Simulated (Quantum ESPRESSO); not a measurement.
# How the 3p states of Al change at the (110) surface

A free-standing slab of Al with (110) faces, 12 atomic layers thick. A PBEsol calculation by Quantum ESPRESSO (a plane-wave cutoff of 544 eV and 10 × 14 × 1 k-points). Curves are smoothed (Gaussian, σ = 0.15 eV).

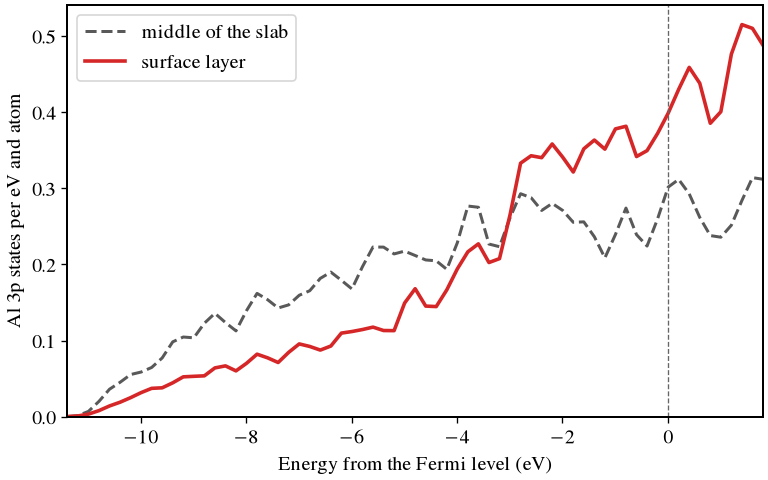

In the range drawn the filled Al 3p states of a surface atom lie at −3.24 eV on average, those of an atom in the middle of the slab at −4.31 eV. At the Fermi level the surface atom has 0.40 Al 3p states per eV, the inner one 0.30.

So thin a slab has no true bulk in its middle.

Wall times in the study that this comes from, which may hold more runs than are used here (PBEsol, Al, 12 atoms, k-mesh 10×14×1, cutoff 544.2 eV), all on 4 MPI ranks of Arm Neoverse V2, shared host:

| program | run | wall time |
| --- | --- | --- |
| Quantum ESPRESSO's pw.x | SCF | 97 s |
| Quantum ESPRESSO's projwfc.x | projections | 2 s |

Each time is that of one step. Some steps read the files of earlier runs, which need not all be listed here.

[This study's Quantum ESPRESSO runs used version 7.5.]
